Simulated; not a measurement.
# Os (P6_3/mmc, 2 atoms in the cell): energy less the reference against volume, fitted and tested on a withheld row

System: Os (P6_3/mmc, 2 atoms in the cell), 2 Os in the cell. From the study “Phonons of Os (P6_3/mmc, 2 atoms in the cell) against volume”.

Method: DFT PBEsol, scalar-relativistic, plane waves, PAW; PAW set soft_1. Settings shared by all rows: cutoff 420 eV. Spin-orbit coupling is left out, which can matter for the heavy elements here. The PAW files were made for PBE; the program adapts parts of them to the functional of the run, but their partial waves stay those of PBE, an approximation that was not tested in this session. Only the zone centre was solved, so an instability at another wavevector cannot show here.

Each row is one cell with its response, relaxed at fixed volume as far as symmetry leaves anything free; energies are extrapolated to zero smearing, and E0 is that at rest; shape and atoms are relaxed in each cell where symmetry leaves them free; all runs use 18×18×12 k points and Methfessel-Paxton smearing of 0.2 eV.

Results; the value marked ? is withheld:

```csv
volume (Å³/atom),energy less the reference (meV/atom)
12.502,?
12.78,140.6
13.058,75.9
13.336,32.4
13.614,7.8
13.753,1.9
13.891,0.0
14.169,7.2
14.447,27.8
14.725,60.3
```

Choose a law, fit it, and give the withheld energy less the reference (volume = 12.502 Å³/atom).

**Law.** Energy against volume follows the Birch–Murnaghan form, which is a polynomial in the Eulerian strain: third order, a cubic in t = (V/13.753)^(−2/3) − 1. In symbols, E = c0 + c1 t + c2 t² + c3 t³, with energy less the reference in meV/atom.

**Fit.** Least squares on 9 rows gives c0 = 1.9141, c1 = 571.255, c2 = 43007.8 and c3 = 15528.1.

```csv
volume (Å³/atom),t,computed,fit,computed − fit
12.78,0.050133,140.6,140.60,0.00
13.058,0.035175,75.9,75.90,0.00
13.336,0.020739,32.4,32.40,0.00
13.614,0.0067952,7.8,7.79,0.01
13.753,0,1.9,1.91,-0.01
13.891,-0.006634,0.0,0.01,-0.01
14.169,-0.01967,7.2,7.20,0.00
14.447,-0.032287,27.8,27.78,0.02
14.725,-0.044506,60.3,60.31,-0.01
```

The slope vanishes at t = -0.006665, so the minimum lies at V = 13.753 × (1 + t)^(−3/2) = 13.89 Å³/atom. There B = V d²E/dV² = (4/9)(1 + t)² (d²E/dt²) / V = 432 GPa.

**Prediction.** At volume = 12.502 Å³/atom, t = 0.065644, so the law predicts 229.13 meV/atom. The computed value is 229.1 meV/atom, within one unit of its last digit of the prediction. The row lies beyond the fitted rows, so this is an extrapolation. The miss is of the size of the rounding of the printed values.

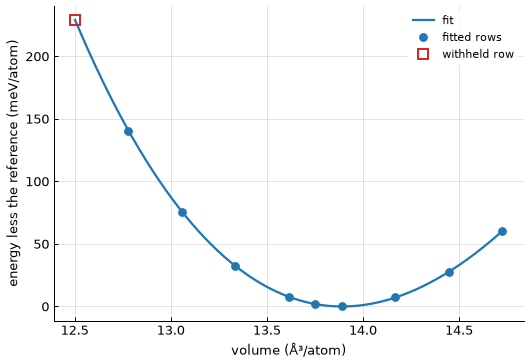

The rows, the fitted law and the withheld row.

Wall times in the study that this comes from, which may hold more runs than are used here (PBEsol, Os, 2 atoms, cutoff 420 eV), all on 4 threads of AMD EPYC 9B45 (Zen 5), shared host:

| run | k-mesh | runs | wall time |
| --- | --- | --- | --- |
| cell relaxation | 18×18×10 | 1 | 2.9 s |
| cell relaxation | 18×18×12 | 10 | 2.5 to 3.1 s each |
| DFPT phonons | 18×18×12 | 10 | 8.2 to 9.3 s each |

[Logs are printed without paths, hosts, clocks, repeated set-up lines and the standing remarks that a program may print on its own settings, such as how far it seeks lower states.]

[Hosts, paths, dates, database ids (printed as entryN), source tags and the programs' standing remarks are cut or masked in the printed files.]
